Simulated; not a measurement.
# Charge state −1 of Rb_K in KS (P-62m), part 2 of 2

One charge state (−1) of a substitutional impurity in KS (P-62m), run in a cell of 24 host atoms with 1 K taken out and 1 Rb put in.

Plane-wave PAW DFT, PBEsol; relaxation and single points of a defect supercell at fixed charge in a uniform background.

So far: Starting point; Relaxation, PBEsol.

## (2) Relaxation, PBEsol (continued)

Level of this step: plane-wave PAW DFT, PBEsol; relaxation of all atoms of a defect supercell at fixed charge in a uniform background; PAW set soft_1.

Step by step:

```csv
step,energy less that of the first step (eV),largest force component (eV/Å)
1,0.0000,1.1564
2,-0.1526,0.3154
3,-0.1826,0.1314
4,-0.1864,0.0689
5,-0.1870,0.0393
6,-0.1884,0.0859
7,-0.1939,0.1853
8,-0.2190,0.4077
9,-0.3229,0.6453
10,-0.3703,0.6901
11,-0.3990,0.4288
12,-0.4145,0.0630
13,-0.4150,0.0194
```

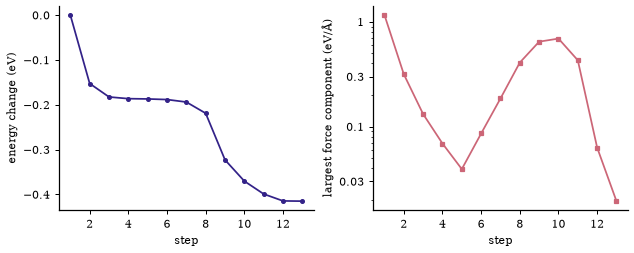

Energy and largest force along the relaxation.

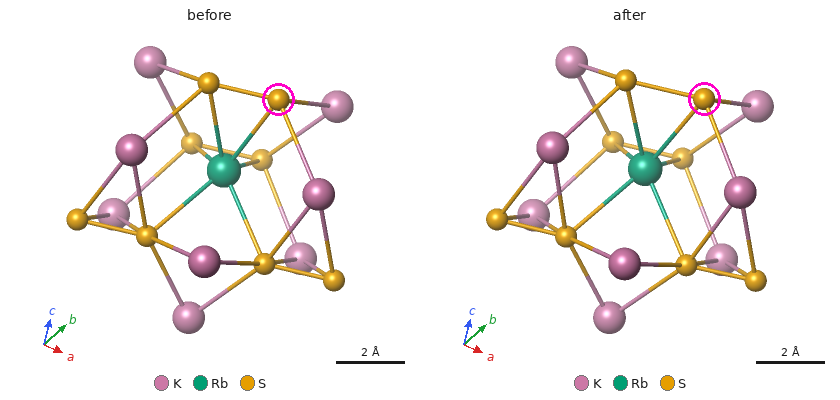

Before and after: the atoms that start within 5 Å of the centre. S13, which moves most, is ringed if it is among them.

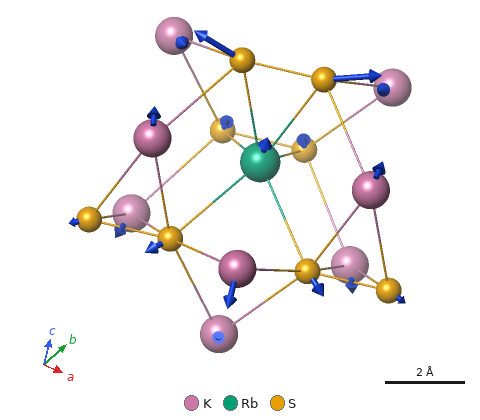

Displacements in the relaxation from the typed sites near the centre, exaggerated, the mean shift taken out; the longest in the cell stands for 0.14 Å.

The atoms that moved most (Å, from the sites as typed, ahead of the random displacement, the mean shift of all atoms taken out):

```csv
atom,dx,dy,dz,length
S13,0.019,0.060,0.127,0.142
S15,0.019,0.060,-0.125,0.140
S16,0.009,-0.015,-0.137,0.138
S14,0.010,-0.015,0.134,0.136
K9,0.064,-0.095,-0.001,0.114
K12,0.048,0.075,0.000,0.089
K8,-0.084,0.006,-0.001,0.085
S19,0.053,-0.057,-0.008,0.078
```

The relaxed structure:

```xyz
24
Lattice="-4.2317 7.3295 5.7109 8.4633 0.0000 5.7109 4.2317 7.3295 0.0000" Properties=species:S:1:pos:R:3 pbc="T T T"
K     5.7163    4.6891    2.8425
K     5.7174    4.6896    8.5824
K     1.5740    2.6015    2.8489
K     5.8028    9.9305    8.5765
K     1.1995    7.3842    2.8362
K     1.1971    7.3847    8.5895
K     7.0868    2.2769    5.7131
K     2.8458    9.6095    5.7114
K     2.9944    4.9699    0.0007
K     2.9407    5.0218    5.7137
Rb    6.8829    7.3845    5.7140
K    -1.5545    7.4094    5.7123
S     8.4913    9.8374    6.9082
S     0.0187    9.7618    6.9154
S     4.2594    2.5079    4.5195
S     0.0175    9.7616    4.5070
S     8.5250    4.8345    4.6513
S    -0.0058    4.8973    4.6499
S     8.5255    4.8337    6.7731
S     4.2242   12.2255    6.7739
S     4.1993    7.3398    3.8781
S     4.2288    7.3310    9.6566
S     4.2284    7.3326    1.7689
S     4.1949    7.3417    7.5469
```

The largest force component ends at 0.0194 eV/Å, within the tolerance of 0.02 eV/Å. The energy fell by 0.41 eV, counted from the randomly displaced start.

Neighbours of Rb11 at the end:

```csv
atom,distance (Å)
S13,3.167
S15,3.167
S19,3.213
S17,3.214
S21,3.252
S24,3.254
K6,3.969
K5,3.969
K4,3.980
K3,3.982
```

## (3) Single point

Defect states can disperse in a cell of this size, so the energy is taken again at a 2×2×2 shifted mesh, on the relaxed structure. This run also reports how far each state near the gap is spread, and the spin density at the nuclei.

The sampling is now a 2×2×2 shifted mesh.

The input, qm1_M1.point/input.yaml:

```yaml
crystal:
  checkpoint: "../qm1_M1.relax.run"
  host: checkpoint
total_charge: -1
basis:
  ecutwfc: 420
  xc_grid: 2
hamiltonian:
  xc: pbesol
  pseudopotentials: { kind: paw, paw: { folder: soft_1 }, xc_functional: pbe }
kpoints:
  mp_grid: { grid: [2, 2, 2], shift: [0.5, 0.5, 0.5] }
magnetization:
  spin_polarized: true
  initial_magnetization: 1
  spin_locking: { lock_magnetization: hard }
scf:
  occupations: { method: fermi_dirac, width: 0.01 }
  max_iter: 80
output:
  forces: true
  eigenvalues: true
  charged_corrections:
    epsilon: [2.94, 2.94, 3.85]
    static_epsilon: [5.17, 5.17, 7.31]
    defect_position: [0.345182, 0.654818, 0.654818]
  eigenstates: { localisation: true }
  populations: true
  efg: {}
  band_densities: [{ bands: [v1, v1] }, { bands: [c1, c1] }]
  write_density: true
  write_potential: true
  volumetric_format: npy
  elf: true
checkpoint:
  read: "../qm1_M1.relax.run"
  write: "../qm1_M1.point.run"
  compress: false
  write_wavefunctions: false
  write_every: 100000
```

Run with:

```bash
$ dft run input.yaml --threads 4 --pin off --max-ram 15073MiB --backend cpu --events-out ev --progress --plain --runs-dir out
```

Numbers of over 12 decimals in the logs are rounded to 6 here.

What it wrote:

```text
[...]
crystal.checkpoint: the structure is that of <dir>, a `relax` run, at its step 13: its result, under pbesol at a charge of -1 e; 24 atoms read, 0 with a starting moment; crystal.structure_sha256 for this input is
Rb: output.efg is read without spin–orbit coupling, which moves field gradients at and beside such atoms by some per cent and up to a factor of two; PAW files take it under magnetization.noncollinear and magnetization.spin_orbit
[...]
Crystal: 24 atoms, lattice volume = 708.515 Å³
Basis set: ecut = 420 eV, 13781 PW (Γ), exchange–correlation on 144×144×120 points (8 copies of the dense FFT grid, shifted against one another)
Bands: 115, of which v1, the nominal top of the filled ones, is band 91 counted from 1 (90 counted from 0)
Symmetry: 1 space group operations
[...]
k-points: 4 of 8 (time reversal used)
[...]
Stability of the state it starts from, as read at its close in the collinear treatment: not read negative (Ritz values of 1 − χ₀K, real part plus size of imaginary part, from 1.0 to 1.3, by its mixing steps under no symmetry); [...]
Starting moments: Σ|m| = 1 μB on 24 of 24 sites; this step starts from the density that it was given
[...]
iter 1 solved again at ethr=5.98e-6 eV; its pass at ethr=3.10e-3 eV (dr2=1.08e-2 eV) is discarded
[...]
SCF iter   8: F=-30529.461981 eV  HF=-30529.461981 eV  |F-HF|=7.79e-9  |Δ(HF+E_count)|=   1.45e-7  Δρ=3.12e-7 (↑3.12e-7 ↓2.95e-7)  dr2=4.56e-9  dr2_m=5.55e-11  M=1.000 μB ∫|m|=1.062 μB  ethr=2.21e-11  ⟨swp⟩=10.0  Hψ=5775  notcnv=0
SCF 1 converged in 8 iterations: F = -30529.461981 eV  dr2 = 4.56e-9
[...]
SCF converged after 8 iterations
[...]
Magnetization: 1.0000 μB (91.0000 up, 90.0000 down)
Absolute magnetization: 1.0624 μB (∫|ρ↑−ρ↓|, with the PAW one-centre terms)
[...]
Per-site moments (μB) at R_I (Å): [(0.00471326, 1.284210), (0.00467465, 1.283914), (0.00458156, 1.297625), [... 21 left out ...]
Free energy (F): -30529.461981 eV
[...]
Internal energy: -30529.461981 eV  (E = F + TS)
E sigma→0 (E₀):  -30529.461981 eV
Fermi energy:    5.231083 (↑ 5.370288, ↓ 4.587458) eV
[...]
--- Forces (eV/Å), atoms counted from 1 ---
  atom   1  K      0.01204329     0.01610213    -0.00018176
  atom   2  K      0.01101639     0.01695557    -0.00021793
  atom   3  K     -0.01219738     0.00320493     0.00597511
  [... 1 atom left out ...]
  atom   5  K      0.00953868    -0.00990827    -0.00253948
  atom   6  K      0.01055783    -0.00966868     0.00220676
  [... 4 atoms left out ...]
  atom  11  Rb     0.00724038    -0.01822441     0.00037691
  [... 1 atom left out ...]
  atom  13  S      0.00165255    -0.00709289     0.18310629
  [... 1 atom left out ...]
  atom  15  S      0.00312560    -0.00690802    -0.18291947
  [... 1 atom left out ...]
  atom  17  S     -0.01064782     0.00854609    -0.19880987
  [... 1 atom left out ...]
  atom  19  S     -0.01038617     0.00911814     0.19996737
  [... 1 atom left out ...]
  atom  21  S     -0.01865886    -0.00158819     0.17345974
  [... 2 atoms left out ...]
  atom  24  S     -0.01467789    -0.00363569    -0.16504078
  max |Σ_I F_I| component: 7.67e-6 eV/Å
--- PAW observables at the nuclei: V_zz in 10²¹ V/m², potentials from the cell's mean, atoms counted from 1 ---
  [... 4 lines on atoms farther from the defect left out ...]
  atom   3  K  V_zz =    -0.973449   η = 0.9201   by run symmetry: allowed
            electrostatic potential = -2063.114775 V   contact ρ = 34985.352455 e/Å³   contact ρ_s (e/Å³): all electrons +0.092270, valence +0.092561
  [... 2 lines on atoms farther from the defect left out ...]
  atom   5  K  V_zz =    -0.992753   η = 0.8167   by run symmetry: allowed
[...]
atom   6  K  V_zz =    -0.992070   η = 0.8232   by run symmetry: allowed
[...]
atom  11  Rb V_zz =    -1.698059   η = 0.0559   by run symmetry: allowed
[...]
atom  13  S  V_zz =   +21.759042   η = 0.0211   by run symmetry: allowed
[...]
atom  15  S  V_zz =   +21.725647   η = 0.0209   by run symmetry: allowed
[...]
atom  17  S  V_zz =   +27.852535   η = 0.0126   by run symmetry: allowed
[...]
atom  19  S  V_zz =   +27.854049   η = 0.0126   by run symmetry: allowed
[...]
atom  21  S  V_zz =   +27.487757   η = 0.0169   by run symmetry: allowed
[...]
atom  24  S  V_zz =   +27.502480   η = 0.0171   by run symmetry: allowed
[...]
F Makov-Payne    = n/a  (the rows are of the electrons' constant alone; dft place-levels tells what screens the charge)
[...]
--- Band table (eV; the first three rows and the last of 8) ---
[...]
[... further k-points left out ...]
--- Löwdin populations: 24 sites ---
  site symbol       q [e]    m [muB]
     0      K      8.2814     0.0052
     1      K      8.2813     0.0051
     2      K      8.2818     0.0051
  [... 1 atom left out ...]
     4      K      8.2823     0.0050
     5      K      8.2824     0.0051
  [... 4 atoms left out ...]
    10     Rb      8.2323    -0.0010
  [... 1 atom left out ...]
    12      S      6.7952     0.2209
  [... 1 atom left out ...]
    14      S      6.7952     0.2214
  [... 1 atom left out ...]
    16      S      6.6331     0.0025
  [... 1 atom left out ...]
    18      S      6.6334     0.0025
  [... 1 atom left out ...]
    20      S      6.6347     0.0002
  [... 2 atoms left out ...]
    23      S      6.6350     0.0002
  spilling = 0.008101 (of n_electrons = 181.000000)
--- Band densities, each state counted as filled ---
  window                                       electrons  max residual (eV)  cut levels
  bands: [v1, v1]                    1.000000 + 1.000000             1.9e-4           0
  bands: [c1, c1]                    1.000000 + 1.000000             1.8e-4           0
```

Elapsed: 49 s, on 4 threads of Arm Neoverse V1, shared host; peak memory 1.9 GiB.

Under PBEsol at a 2×2×2 shifted mesh the largest force component on this structure is 0.22 eV/Å, so it isn't at rest in these settings.

States next to the filling edge at the first k-point, on the run's own zero (eigenstates.tsv). The participation number counts the atoms that a state is spread over, of 24; bands count from 0.

```csv
spin,band,energy (eV),occupation,participation,largest share on,share
down,84,3.393,1.00,14.6,S16,0.11
down,85,3.467,1.00,9.7,S13,0.15
down,86,3.484,1.00,12.7,S20,0.13
down,87,3.518,1.00,13.3,S18,0.11
down,88,3.749,1.00,7.2,S16,0.18
down,89,3.762,1.00,7.3,S14,0.19
down,90,5.487,0.00,5.0,S14,0.23
down,91,5.738,0.00,8.2,S18,0.17
down,92,5.748,0.00,8.2,S24,0.17
down,93,6.521,0.00,22.0,Rb11,0.06
down,94,7.260,0.00,15.4,S13,0.11
up,85,3.401,1.00,11.6,S16,0.13
up,86,3.465,1.00,14.8,S18,0.10
up,87,3.500,1.00,14.6,S19,0.09
up,88,3.677,1.00,9.4,S15,0.16
up,89,3.690,1.00,9.2,S14,0.16
up,90,5.050,1.00,4.9,S14,0.23
up,91,5.730,0.00,6.2,S18,0.20
up,92,5.747,0.00,6.2,S24,0.20
up,93,6.503,0.00,22.2,Rb11,0.06
up,94,6.929,0.00,4.9,S15,0.23
up,95,7.299,0.00,21.4,S21,0.07
```

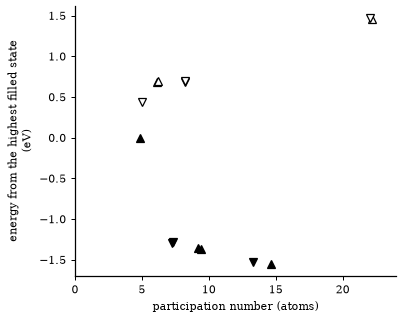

States next to the filling edge at the first k-point: energy against spread. Filled marks are occupied, open marks empty; triangles up and down are the spins.

Under PBEsol at the first k-point of a 2×2×2 shifted mesh, the highest filled state is spin up, spread over 5 of 24 atoms, and the lowest empty one, 0.44 eV above it, is spin down, spread over 5 of 24 atoms.

Löwdin populations of the atoms near the centre, and their excess over far atoms of the same element, which can also hold differences between inequivalent host sites (the log counts sites from 0):

```csv
atom,distance from the centre (Å),electrons,excess
Rb11,0.06,8.232,-
S17,3.19,6.633,-0.056
S19,3.19,6.633,-0.056
S15,3.22,6.795,0.106
S21,3.22,6.635,-0.054
S13,3.23,6.795,0.106
S24,3.23,6.635,-0.054
K6,3.99,8.282,0.011
```

The largest moments in the atoms' spheres: S14 0.15, S16 0.15, S15 0.14, S13 0.14, K1 0.00, K2 0.00 μB.

Isotropic hyperfine couplings from the contact spin densities (Fermi contact term with core polarisation, no dipolar part), the largest:

```csv
atom,isotope,distance from the centre (Å),contact spin density (e/Å³),A (MHz)
S16,33S,5.37,1.89,96.1
S14,33S,5.37,1.88,95.9
S13,33S,3.23,1.86,94.8
S15,33S,3.22,1.86,94.6
K1,39K,4.06,0.0975,3.0
K2,39K,4.06,0.0962,3.0
K3,39K,4.01,0.0923,2.9
K6,39K,3.99,0.0917,2.8
K4,39K,4.01,0.0915,2.8
K5,39K,3.99,0.0907,2.8
```

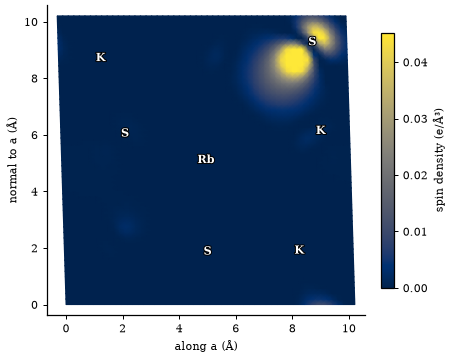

Spin density in the ab plane at fractional z = 0.655, through the centre, with atoms of K and Rb and S within 0.45 Å of it.

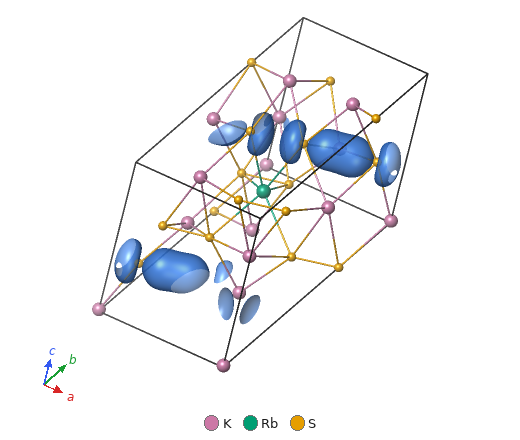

Surface of spin density = 0.014 e/Å³, which holds about 70 % of the integral of its size. Bonds to atoms that aren't drawn are left out.

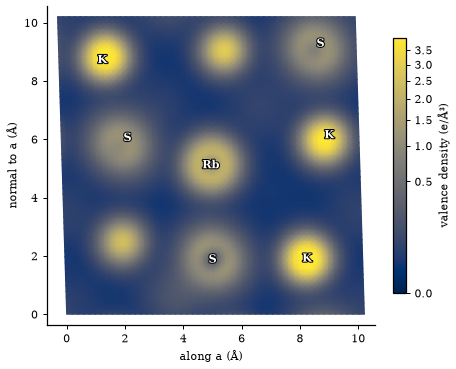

Valence density in the ab plane at fractional z = 0.655, through the centre, with atoms of K and Rb and S within 0.45 Å of it. It is the smooth field of the valence electrons, not physical close to the nuclei. The colour scale is stretched toward low values.

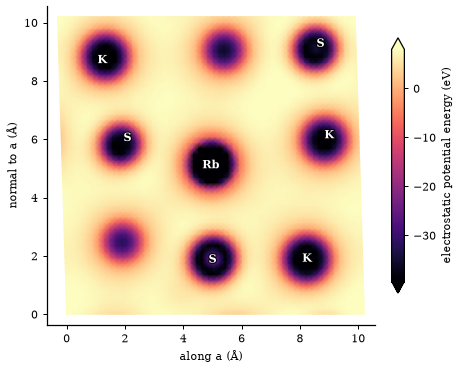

Electrostatic potential energy in the ab plane at fractional z = 0.655, through the centre, with atoms of K and Rb and S within 0.45 Å of it. With pseudopotentials it is smooth inside the atoms' cores, unlike the true potential.

## (4) A series in k-mesh

The input, qm1_M1.s0/input.yaml:

```yaml
crystal:
  checkpoint: "../qm1_M1.relax.run"
  host: checkpoint
total_charge: -1
basis:
  ecutwfc: 420
  xc_grid: 2
hamiltonian:
  xc: pbesol
  pseudopotentials: { kind: paw, paw: { folder: soft_1 }, xc_functional: pbe }
kpoints:
  mp_grid: { grid: [1, 1, 1] }
magnetization:
  spin_polarized: true
  initial_magnetization: 1
  spin_locking: { lock_magnetization: hard }
scf:
  occupations: { method: fixed }
  max_iter: 80
output:
  forces: true
  eigenvalues: true
  charged_corrections:
    epsilon: [2.94, 2.94, 3.85]
    static_epsilon: [5.17, 5.17, 7.31]
    defect_position: [0.345182, 0.654818, 0.654818]
checkpoint:
  read: "../qm1_M1.relax.run"
  write: "../qm1_M1.s0.run"
  compress: false
  write_wavefunctions: false
  write_every: 100000
```

Single points on the same structure, on Arm Neoverse V1, shared host:

```csv
setting,threads,energy less the last (eV),largest force (eV/Å),SCF cycles,time,peak memory (GiB)
1x1x1 Gamma,4,0.2455,0.019,2,2.5 s,0.83
1x1x1 quarter point,4,0.0070,0.275,8,11 s,1.2
1x1x1 zone corner,4,0.2866,1.020,24,11 s,1.1
2x2x2 Gamma,4,0.0736,0.743,15,36 s,2.4
3x3x3 Gamma,4,0.0000,0.205,9,2.1 min,2.9
```

From the caveats of place-levels on the PBEsol run of this state at a 2×2×2 shifted mesh, each cut to its opening words:

- charge −1 (1 μB): it parts from the run at its places by a charge that spreads by about 4 Å along one vector (1.6 Å or more is wide), by its potential at epsilon [2.94, 2.94, [...]
- charge −1 (1 μB): its alignment with the host at atomic sites is doubtful: the mean over the far sites moves by -0.2836 eV from their farther parts to their nearer, more than [...]
- charge −1 (1 μB): the far atoms show a dipole or second moment of the defect's charge, for which the correction takes or leaves out 2.249 eV: further moments aren't read, and [...]
- charge −1 (1 μB): its displacements don't fall off away from the defect: farther atoms stand 0.096 Å off the host's places

## (5) What came out

* charge: −1
* total moment: 1.00 μB, locked in the input
* energy gained in the first finished relaxation of this state as set up: 0.41 eV, from the randomly displaced start
* largest displacement from the ideal sites: 0.14 Å
* neighbours of Rb11: S 3.17, S 3.17, S 3.21, S 3.21, S 3.25, S 3.25 Å
* move of Rb11 off its site: 0.06 Å
* highest filled state at the first k-point: spin up, spread over 5 of 24 atoms
* lowest empty state at the first k-point: 0.44 eV above it, spin down, spread over 5 of 24 atoms
* largest moment in an atom's sphere: 0.15 μB on S14; 3 others come within a tenth of that

At charge −1 the cell relaxes by 0.41 eV from its start (a figure that depends in part on that start) in its first finished relaxation; after the last one (PBEsol) atoms stand up to 0.14 Å from the ideal sites; at the first k-point the highest filled state is spread over 5 of 24 atoms and the lowest empty one lies 0.44 eV above it. place-levels (PBEsol) holds charge −1 at 1 μB, and puts (0/−1) at 1.71 eV above the valence top, with a gap of 1.42 eV. The energy fell by 0.415 eV from the randomly displaced start; against the sites as typed, S13 ends farthest off, by 0.14 Å, once the mean shift is taken out. Against a neutral run at the same places, place-levels reads the difference in charge as wide (4.00 Å where it is widest against the cell, wide from 1.56 Å); the carrier so read can be that of either run. Keep in mind: the images are only 8.5 Å apart; PBEsol makes the gap too small and tends to spread out bound carriers; force components of up to 0.22 eV/Å remain in a run at the final settings.

[Logs are printed without paths, hosts, clocks, repeated set-up lines and the standing remarks that a program may print on its own settings, such as how far it seeks lower states.]

[Hosts, paths, dates, database ids (printed as entryN), source tags and the programs' standing remarks are cut or masked in the printed files.]

[A defect's name tells the site on which it was built; relaxed atoms can leave that site.]

[For some hosts the program warned that the k-mesh of the response run may be too coarse for force constants and the static dielectric constant; such warnings are not shown here.]
